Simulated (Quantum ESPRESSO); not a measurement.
## Magnetic state of FePt3 (Isoferroplatinum) from several starts

Wanted: the moments of FePt3 (Isoferroplatinum) and the energy of each order that was tried.

Method: LDA; plane waves with GBRV 1.5 LDA potentials, no spin-orbit coupling, in Quantum ESPRESSO 7.5.

## 1. The structure

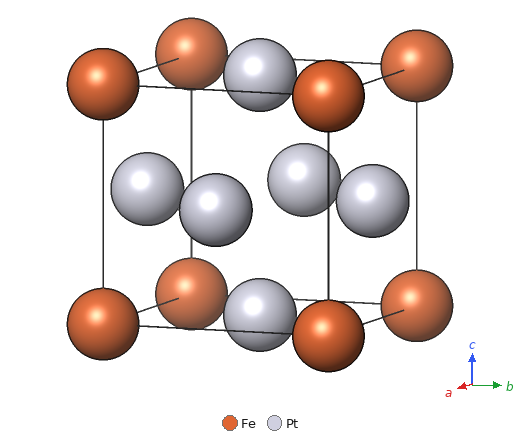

The starting structure, seen slightly off an axis (iron orange, platinum light grey). Some periodic images of atoms are drawn too.

The cell comes from the Crystallography Open Database.

## 2. Start 1: ferro +

The signs are those of the starting moments on the seeded atoms, the atoms that are given a moment.

pw.in

```
&CONTROL
  calculation = 'scf'
  prefix = 'pwscf'
  outdir = './tmp'
  pseudo_dir = './pseudo'
  disk_io = 'nowf'
/
&SYSTEM
  ibrav = 0
  celldm(1) = 8
  nat = 4
  ntyp = 2
  ecutwfc = 40
  ecutrho = 280
  nbnd = 43
  occupations = 'smearing'
  smearing = 'fd'
  degauss = 0.00734986
  nspin = 2
  starting_magnetization(1) = 0.175
  starting_magnetization(2) = 0
/
&ELECTRONS
  conv_thr = 8d-09
  electron_maxstep = 150
  mixing_beta = 0.3
/
ATOMIC_SPECIES
Fe     55.8450 fe_lda_v1.5.uspp.F.UPF
Pt    195.0840 pt_lda_v1.4.uspp.F.UPF
CELL_PARAMETERS alat
   0.9127377181942    0.0000000000000    0.0000000000000
   0.0000000000000    0.9127377181942    0.0000000000000
   0.0000000000000    0.0000000000000    0.9127377181942
ATOMIC_POSITIONS crystal
Fe      0.0000000000    0.0000000000    0.0000000000
Pt      0.0000000000    0.5000000000    0.5000000000
Pt      0.5000000000    0.0000000000    0.5000000000
Pt      0.5000000000    0.5000000000    0.0000000000
K_POINTS automatic
8 8 8 0 0 0
```

Started as:

```bash
$ OMP_NUM_THREADS=1 mpirun -n 4 pw.x -nk 4 -in pw.in > pw.out
```

What it wrote:

```text
Program PWSCF v.7.5 starts

     Message from routine setup:
     using ibrav=0 with symmetry is DISCOURAGED, use correct ibrav instead

     K-points division:     npool     =       4
     Subspace diagonalization in iterative solution of the eigenvalue problem:

     G-vector sticks info
     --------------------
     sticks:   dense  smooth     PW     G-vecs:    dense   smooth      PW
     Sum        1201     673    213                31031    13301    2325

     Using Slab Decomposition

     bravais-lattice index     =            0
     lattice parameter (alat)  =       8.0000  a.u.
     unit-cell volume          =     389.3211 (a.u.)^3
     number of atoms/cell      =            4
     number of atomic types    =            2
     number of electrons       =        64.00
     number of Kohn-Sham states=           43
     kinetic-energy cutoff     =      40.0000  Ry
     charge density cutoff     =     280.0000  Ry
     scf convergence threshold =      8.0E-09
     mixing beta               =       0.3000
     number of iterations used =            8  plain     mixing
     Exchange-correlation=  SLA  PZ   NOGX NOGC
                           (   1   1   0   0   0   0   0)

     celldm(1)=   8.000000  celldm(2)=   0.000000  celldm(3)=   0.000000
     celldm(4)=   0.000000  celldm(5)=   0.000000  celldm(6)=   0.000000

     crystal axes: (cart. coord. in units of alat)
               a(1) = (   0.912738   0.000000   0.000000 )
               a(2) = (   0.000000   0.912738   0.000000 )
               a(3) = (   0.000000   0.000000   0.912738 )

     reciprocal axes: (cart. coord. in units 2 pi/alat)
               b(1) = (  1.095605  0.000000  0.000000 )
               b(2) = (  0.000000  1.095605  0.000000 )
               b(3) = (  0.000000  0.000000  1.095605 )

     PseudoPot. # 1 for Fe read from file:
     fe_lda_v1.5.uspp.F.UPF
     Pseudo is Ultrasoft + core correction, Zval = 16.0
     Generated by new atomic code, or converted to UPF format
     Using radial grid of  861 points,  6 beta functions with:
                l(1) =   0
                l(2) =   0
                l(3) =   1
                l(4) =   1
                l(5) =   2
                l(6) =   2
     Q(r) pseudized with  8 coefficients,  rinner =    1.000   1.000   1.000
                                                       1.000   1.000

     PseudoPot. # 2 for Pt read from file:
     pt_lda_v1.4.uspp.F.UPF
     Pseudo is Ultrasoft + core correction, Zval = 16.0
     Generated by new atomic code, or converted to UPF format
     Using radial grid of  985 points,  6 beta functions with:
                l(1) =   0
                l(2) =   0
                l(3) =   1
                l(4) =   1
                l(5) =   2
                l(6) =   2
     Q(r) pseudized with  8 coefficients,  rinner =    1.300   1.300   1.300
                                                       1.300   1.300

     atomic species   valence    mass     pseudopotential
     Fe               16.00    55.84500     Fe( 1.00)
     Pt               16.00   195.08400     Pt( 1.00)

     Starting magnetic structure
     atomic species   magnetization
     Fe              0.175
     Pt              0.000

     48 Sym. Ops., with inversion, found

   Cartesian axes

     site n.     atom                  positions (alat units)
         1        Fe     tau(   1) = (   0.0000000   0.0000000   0.0000000  )
         2        Pt     tau(   2) = (   0.0000000   0.4563689   0.4563689  )
         3        Pt     tau(   3) = (   0.4563689   0.0000000   0.4563689  )
         4        Pt     tau(   4) = (   0.4563689   0.4563689   0.0000000  )

     number of k points=    35  Fermi-Dirac smearing, width (Ry)=  0.0073
                       cart. coord. in units 2pi/alat
        k(    1) = (   0.0000000   0.0000000   0.0000000), wk =   0.0019531
        k(    2) = (   0.0000000   0.0000000   0.1369506), wk =   0.0117188
        k(    3) = (   0.0000000   0.0000000   0.2739012), wk =   0.0117188
        k(    4) = (   0.0000000   0.0000000   0.4108519), wk =   0.0117188
        k(    5) = (   0.0000000   0.0000000  -0.5478025), wk =   0.0058594
        [... 30 further k-points ...]

     Dense  grid:    31031 G-vectors     FFT dimensions: (  40,  40,  40)

     Smooth grid:    13301 G-vectors     FFT dimensions: (  30,  30,  30)

     Check: negative core charge=   -0.000015
     Generating pointlists ...
     new r_m :   0.2662 (alat units)  2.1298 (a.u.) for type    1
     new r_m :   0.2662 (alat units)  2.1298 (a.u.) for type    2

     Initial potential from superposition of free atoms

     starting charge      61.5000, renormalised to      64.0000

     negative rho (up, down):  2.709E-01 2.710E-01
     Starting wfcs are   49 randomized atomic wfcs

     Self-consistent Calculation

     iteration #  1     ecut=    40.00 Ry     beta= 0.30
     Davidson diagonalization with overlap
     ethr =  1.00E-02,  avg # of iterations =  3.2

     negative rho (up, down):  2.542E-01 2.538E-01

     total energy              =    -878.44567452 Ry
     estimated scf accuracy    <      14.38148087 Ry

     total magnetization       =     0.85 Bohr mag/cell
     absolute magnetization    =     0.92 Bohr mag/cell

     iteration #  2     ecut=    40.00 Ry     beta= 0.30
     Davidson diagonalization with overlap
     ethr =  1.00E-02,  avg # of iterations =  2.3

     negative rho (up, down):  2.543E-01 2.539E-01

     total energy              =    -881.30209384 Ry
     estimated scf accuracy    <      31.91484203 Ry

     total magnetization       =     0.10 Bohr mag/cell
     absolute magnetization    =     0.12 Bohr mag/cell

     iteration #  3     ecut=    40.00 Ry     beta= 0.30
     Davidson diagonalization with overlap
     ethr =  1.00E-02,  avg # of iterations =  2.7

     negative rho (up, down):  2.504E-01 2.480E-01

     total energy              =    -882.44694984 Ry
     estimated scf accuracy    <       1.08393505 Ry

     total magnetization       =     3.43 Bohr mag/cell
     absolute magnetization    =     3.46 Bohr mag/cell

     [... further iterations left out ...]

     iteration # 14     ecut=    40.00 Ry     beta= 0.30
     Davidson diagonalization with overlap
     ethr =  7.16E-09,  avg # of iterations =  1.9

     negative rho (up, down):  2.489E-01 2.410E-01

     total energy              =    -882.76819593 Ry
     estimated scf accuracy    <       0.00000043 Ry

     total magnetization       =     4.03 Bohr mag/cell
     absolute magnetization    =     4.15 Bohr mag/cell

     iteration # 15     ecut=    40.00 Ry     beta= 0.30
     Davidson diagonalization with overlap
     ethr =  6.76E-10,  avg # of iterations =  2.0

     negative rho (up, down):  2.489E-01 2.410E-01

     total energy              =    -882.76819607 Ry
     estimated scf accuracy    <       0.00000008 Ry

     total magnetization       =     4.02 Bohr mag/cell
     absolute magnetization    =     4.15 Bohr mag/cell

     iteration # 16     ecut=    40.00 Ry     beta= 0.30
     Davidson diagonalization with overlap
     ethr =  1.19E-10,  avg # of iterations =  2.2

     negative rho (up, down):  2.489E-01 2.410E-01

     total energy              =    -882.76819609 Ry
     estimated scf accuracy    <       0.00000001 Ry

     total magnetization       =     4.02 Bohr mag/cell
     absolute magnetization    =     4.15 Bohr mag/cell

     iteration # 17     ecut=    40.00 Ry     beta= 0.30
     Davidson diagonalization with overlap
     ethr =  1.79E-11,  avg # of iterations =  2.6

     negative rho (up, down):  2.489E-01 2.410E-01

     Magnetic moment per site  (integrated on atomic sphere of radius R)
     atom   1 (R=0.266)  charge= 14.7828  magn=  3.1447
     atom   2 (R=0.266)  charge= 13.9695  magn=  0.2998
     atom   3 (R=0.266)  charge= 13.9695  magn=  0.2998
     atom   4 (R=0.266)  charge= 13.9695  magn=  0.2998

     End of self-consistent calculation

     [... lines left out ...]
     the Fermi energy is    21.2010 ev

!    total energy              =    -882.76819609 Ry
     estimated scf accuracy    <          1.5E-09 Ry
     smearing contrib. (-TS)   =      -0.01132737 Ry
     internal energy E=F+TS    =    -882.75686872 Ry

     The total energy is F=E-TS. E is the sum of the following terms:
     one-electron contribution =    -185.13550033 Ry
     hartree contribution      =     144.60075859 Ry
     xc contribution           =    -199.25281194 Ry
     ewald contribution        =    -642.96931505 Ry

     total magnetization       =     4.03 Bohr mag/cell
     absolute magnetization    =     4.15 Bohr mag/cell

     convergence has been achieved in  17 iterations

=------------------------------------------------------------------------------=
   JOB DONE.
=------------------------------------------------------------------------------=
```

The job ended after 34 s (4 MPI ranks of Arm Neoverse V1, shared host; peak memory 0.48 GiB).

Spin moment in the atom's sphere by atom:

```tsv
atom	spin moment in the atom's sphere (μB)
Fe1	3.14
Pt2	0.30
Pt3	0.30
Pt4	0.30
```

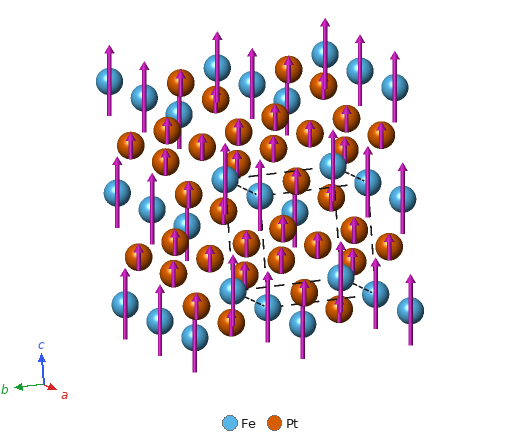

Spin moment in the atom's sphere as arrows, the longest 3.14 μB. Up and down stand for the sign. Arrows give size and sign along the axis of quantisation, drawn up and down the page. Each arrow also spans its atom, so small moments look longer than they are. 2×2×2 cells are drawn. Some periodic images of atoms are drawn too.

This step gave:

- smearing term TS: 0.1541 eV
- magnetization: 4.025 μB
- absolute magnetization: 4.151 μB
- final state: ferromagnetic

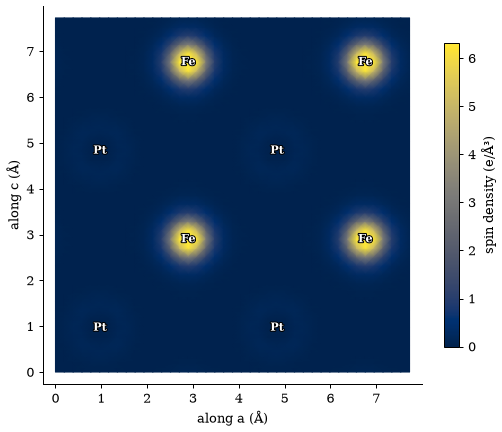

Spin density in the ac plane at fractional y = 0.000, with atoms of Fe and Pt within 0.2 Å of it. The map starts off the cell's origin, so that atoms lie inside it.

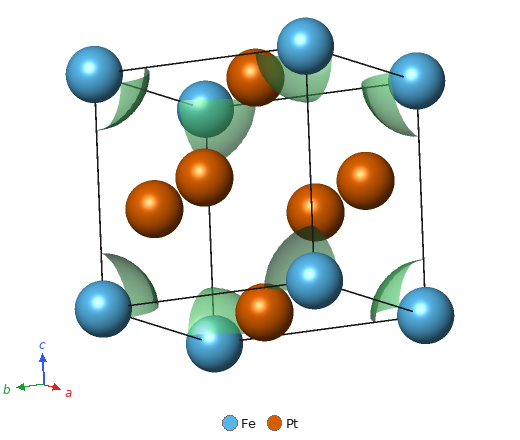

Surface of spin density = 0.15 e/Å³, which holds about 70 % of the integral of its size.

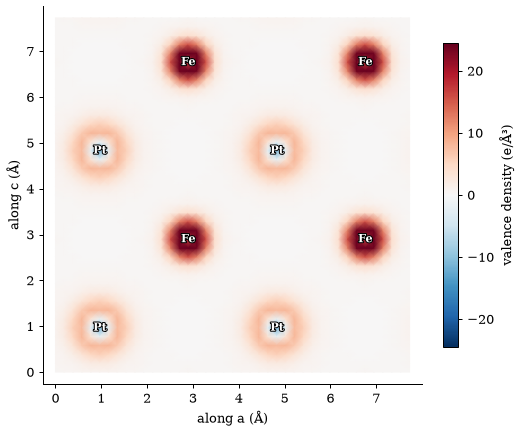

Valence density in the ac plane at fractional y = 0.000, with atoms of Fe and Pt within 0.2 Å of it. It is the smooth field of the valence electrons, not physical close to the nuclei. The map starts off the cell's origin, so that atoms lie inside it.

## 3. Start 2: antiferro q=(0,1/2,1/2) +−

This order needs a doubled cell of 8 atoms. The wavevector q is in fractions of the reciprocal vectors of the crystal's primitive cell, as the cells of these inputs are built from it; moments change sign between cells as cos(2π q·R).

pw.in

```
&CONTROL
  calculation = 'scf'
  prefix = 'pwscf'
  outdir = './tmp'
  pseudo_dir = './pseudo'
  disk_io = 'nowf'
/
&SYSTEM
  ibrav = 0
  celldm(1) = 8
  nat = 8
  ntyp = 3
  ecutwfc = 40
  ecutrho = 280
  nbnd = 79
  occupations = 'smearing'
  smearing = 'fd'
  degauss = 0.00734986
  nspin = 2
  starting_magnetization(1) = 0.175
  starting_magnetization(2) = -0.175
  starting_magnetization(3) = 0
/
&ELECTRONS
  conv_thr = 1.6d-08
  electron_maxstep = 150
  mixing_beta = 0.3
/
ATOMIC_SPECIES
Fe1    55.8450 fe_lda_v1.5.uspp.F.UPF
Fe2    55.8450 fe_lda_v1.5.uspp.F.UPF
Pt    195.0840 pt_lda_v1.4.uspp.F.UPF
CELL_PARAMETERS alat
   0.9127377181942    0.0000000000000    0.0000000000000
   0.0000000000000    1.8254754363885    0.0000000000000
   0.0000000000000    0.9127377181942    0.9127377181942
ATOMIC_POSITIONS crystal
Fe1     0.0000000000    0.0000000000    0.0000000000
Fe2     0.0000000000    0.5000000000    0.0000000000
Pt      0.0000000000    0.0000000000    0.5000000000
Pt      0.0000000000    0.5000000000    0.5000000000
Pt      0.5000000000    0.7500000000    0.5000000000
Pt      0.5000000000    0.2500000000    0.5000000000
Pt      0.5000000000    0.2500000000    0.0000000000
Pt      0.5000000000    0.7500000000    0.0000000000
K_POINTS automatic
8 4 8 0 0 0
```

What it wrote:

```text
[banner, memory and clock lines left out]
Program PWSCF v.7.5 starts

     Message from routine setup:
     using ibrav=0 with symmetry is DISCOURAGED, use correct ibrav instead

     bravais-lattice index     =            0
     lattice parameter (alat)  =       8.0000  a.u.
     unit-cell volume          =     778.6422 (a.u.)^3
     number of atoms/cell      =            8
     number of atomic types    =            3
     number of electrons       =       128.00
     number of Kohn-Sham states=           79
     kinetic-energy cutoff     =      40.0000  Ry
     charge density cutoff     =     280.0000  Ry
     scf convergence threshold =      1.6E-08
     mixing beta               =       0.3000
     number of iterations used =            8  plain     mixing
     Exchange-correlation=  SLA  PZ   NOGX NOGC
                           (   1   1   0   0   0   0   0)

     celldm(1)=   8.000000  celldm(2)=   0.000000  celldm(3)=   0.000000
     celldm(4)=   0.000000  celldm(5)=   0.000000  celldm(6)=   0.000000

     crystal axes: (cart. coord. in units of alat)
               a(1) = (   0.912738   0.000000   0.000000 )
               a(2) = (   0.000000   1.825475   0.000000 )
               a(3) = (   0.000000   0.912738   0.912738 )

     reciprocal axes: (cart. coord. in units 2 pi/alat)
               b(1) = (  1.095605  0.000000  0.000000 )
               b(2) = (  0.000000  0.547802 -0.547802 )
               b(3) = (  0.000000  0.000000  1.095605 )

     PseudoPot. # 1 for Fe read from file:
     fe_lda_v1.5.uspp.F.UPF
     Pseudo is Ultrasoft + core correction, Zval = 16.0

     PseudoPot. # 2 for Fe read from file:
     fe_lda_v1.5.uspp.F.UPF
     Pseudo is Ultrasoft + core correction, Zval = 16.0

     PseudoPot. # 3 for Pt read from file:
     pt_lda_v1.4.uspp.F.UPF
     Pseudo is Ultrasoft + core correction, Zval = 16.0

     atomic species   valence    mass     pseudopotential
     Fe1              16.00    55.84500     Fe( 1.00)
     Fe2              16.00    55.84500     Fe( 1.00)
     Pt               16.00   195.08400     Pt( 1.00)

     Starting magnetic structure
     atomic species   magnetization
     Fe1             0.175
     Fe2            -0.175
     Pt              0.000

     16 Sym. Ops., with inversion, found

   Cartesian axes

     site n.     atom                  positions (alat units)
         1        Fe1    tau(   1) = (   0.0000000   0.0000000   0.0000000  )
         2        Fe2    tau(   2) = (   0.0000000   0.9127377   0.0000000  )
         3        Pt     tau(   3) = (   0.0000000   0.4563689   0.4563689  )
         4        Pt     tau(   4) = (   0.0000000   1.3691066   0.4563689  )
         5        Pt     tau(   5) = (   0.4563689   1.8254754   0.4563689  )
         6        Pt     tau(   6) = (   0.4563689   0.9127377   0.4563689  )
         7        Pt     tau(   7) = (   0.4563689   0.4563689   0.0000000  )
         8        Pt     tau(   8) = (   0.4563689   1.3691066   0.0000000  )

     number of k points=    45  Fermi-Dirac smearing, width (Ry)=  0.0073
                       cart. coord. in units 2pi/alat
        k(    1) = (   0.0000000   0.0000000   0.0000000), wk =   0.0039062
        k(    2) = (   0.0000000   0.0000000   0.1369506), wk =   0.0156250
        k(    3) = (   0.0000000   0.0000000   0.2739012), wk =   0.0156250
        k(    4) = (   0.0000000   0.0000000   0.4108519), wk =   0.0156250
        k(    5) = (   0.0000000   0.0000000  -0.5478025), wk =   0.0039062
        [... 40 further k-points ...]

     Dense  grid:    61719 G-vectors     FFT dimensions: (  40,  80,  60)

     Smooth grid:    26573 G-vectors     FFT dimensions: (  30,  60,  45)

     Check: negative core charge=   -0.000015
     Generating pointlists ...
     new r_m :   0.2662 (alat units)  2.1298 (a.u.) for type    1
     new r_m :   0.2662 (alat units)  2.1298 (a.u.) for type    2
     new r_m :   0.2662 (alat units)  2.1298 (a.u.) for type    3

     Initial potential from superposition of free atoms

     starting charge     122.9999, renormalised to     128.0000

     negative rho (up, down):  5.575E-01 5.575E-01
     Starting wfcs are   98 randomized atomic wfcs

     Self-consistent Calculation

     iteration #  1     ecut=    40.00 Ry     beta= 0.30
     Davidson diagonalization with overlap
     ethr =  1.00E-02,  avg # of iterations =  2.0

     negative rho (up, down):  5.234E-01 5.234E-01

     total energy              =   -1756.80148320 Ry
     estimated scf accuracy    <      28.93554872 Ry

     total magnetization       =     0.00 Bohr mag/cell
     absolute magnetization    =     1.11 Bohr mag/cell

     iteration #  2     ecut=    40.00 Ry     beta= 0.30
     Davidson diagonalization with overlap
     ethr =  1.00E-02,  avg # of iterations =  3.6

     negative rho (up, down):  5.237E-01 5.237E-01

     total energy              =   -1762.70455322 Ry
     estimated scf accuracy    <      63.85317198 Ry

     total magnetization       =    -0.00 Bohr mag/cell
     absolute magnetization    =     0.22 Bohr mag/cell

     [... further iterations left out ...]

     iteration # 18     ecut=    40.00 Ry     beta= 0.30
     Davidson diagonalization with overlap
     ethr =  9.94E-11,  avg # of iterations =  1.5

     negative rho (up, down):  5.059E-01 5.059E-01

     total energy              =   -1765.54957886 Ry
     estimated scf accuracy    <       0.00000003 Ry

     total magnetization       =    -0.00 Bohr mag/cell
     absolute magnetization    =     6.86 Bohr mag/cell

     iteration # 19     ecut=    40.00 Ry     beta= 0.30
     Davidson diagonalization with overlap
     ethr =  2.51E-11,  avg # of iterations =  1.9

     negative rho (up, down):  5.059E-01 5.059E-01

     Magnetic moment per site  (integrated on atomic sphere of radius R)
     atom   1 (R=0.266)  charge= 14.7803  magn=  3.1835
     atom   2 (R=0.266)  charge= 14.7803  magn= -3.1835
     atom   3 (R=0.266)  charge= 13.9704  magn=  0.0000
     atom   4 (R=0.266)  charge= 13.9704  magn=  0.0000
     atom   5 (R=0.266)  charge= 13.9646  magn=  0.0000
     atom   6 (R=0.266)  charge= 13.9646  magn=  0.0000
     atom   7 (R=0.266)  charge= 13.9646  magn=  0.0000
     atom   8 (R=0.266)  charge= 13.9646  magn=  0.0000

     End of self-consistent calculation

     [... lines left out ...]
     the Fermi energy is    21.1580 ev

!    total energy              =   -1765.54957887 Ry
     estimated scf accuracy    <          4.3E-09 Ry
     smearing contrib. (-TS)   =      -0.01693293 Ry
     internal energy E=F+TS    =   -1765.53264594 Ry

     The total energy is F=E-TS. E is the sum of the following terms:
     one-electron contribution =    -370.11035405 Ry
     hartree contribution      =     288.99180921 Ry
     xc contribution           =    -398.47547100 Ry
     ewald contribution        =   -1285.93863010 Ry

     total magnetization       =    -0.00 Bohr mag/cell
     absolute magnetization    =     6.86 Bohr mag/cell

     convergence has been achieved in  19 iterations
```

The job ended after 4.4 min (4 MPI ranks; peak memory 1 GiB; 18 min of CPU time).

Spin moment in the atom's sphere by atom:

```tsv
atom	spin moment in the atom's sphere (μB)
Fe1	3.18
Fe2	-3.18
Pt3	0.00
Pt4	0.00
Pt5	0.00
Pt6	0.00
Pt7	0.00
Pt8	0.00
```

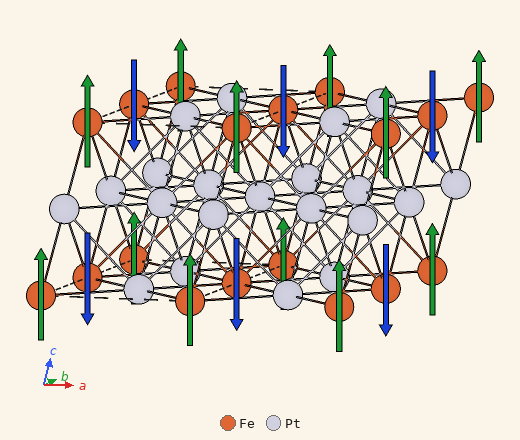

Spin moment in the atom's sphere as arrows, the longest 3.18 μB. Up and down stand for the sign. Arrows give size and sign along the axis of quantisation, drawn up and down the page. The two directions have two colours. 2×1×1 cells are drawn. Some periodic images of atoms are drawn too.

This step gave:

| Quantity | Value |
| --- | --- |
| smearing term TS | 0.2304 eV |
| magnetization | 0 μB |
| absolute magnetization | 6.859 μB |
| final state | antiferromagnetic |

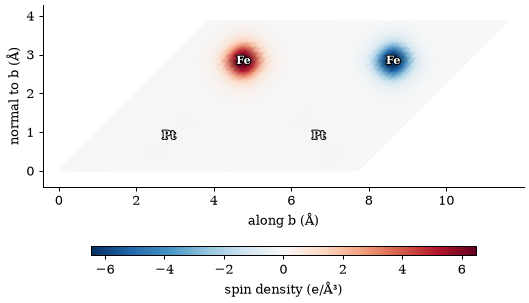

Spin density in the bc plane at fractional x = 0.000, with atoms of Fe and Pt within 0.2 Å of it. The map starts off the cell's origin, so that atoms lie inside it.

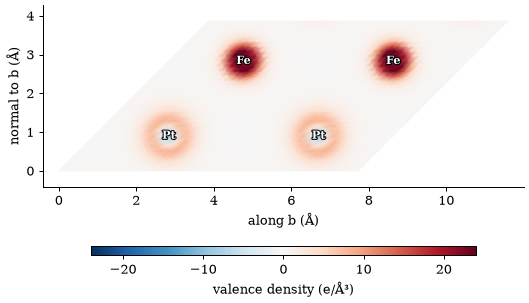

Valence density in the bc plane at fractional x = 0.000, with atoms of Fe and Pt within 0.2 Å of it. It is the smooth field of the valence electrons, not physical close to the nuclei. The map starts off the cell's origin, so that atoms lie inside it.

(Continued in part 2 of 2.)

[Logs and program files are shortened in this print: banners, set-up blocks, solver, clock and traceback lines can be left out without a mark of their own.]

[Logs are printed without paths, hosts, clocks, repeated set-up lines and the standing remarks that a program may print on its own settings, such as how far it seeks lower states.]

[Hosts, paths, dates, database ids (printed as entryN), source tags and the programs' standing remarks are cut or masked in the printed files.]

[Where a cell is said to come from a database of computed structures, the database is the Materials Project.]
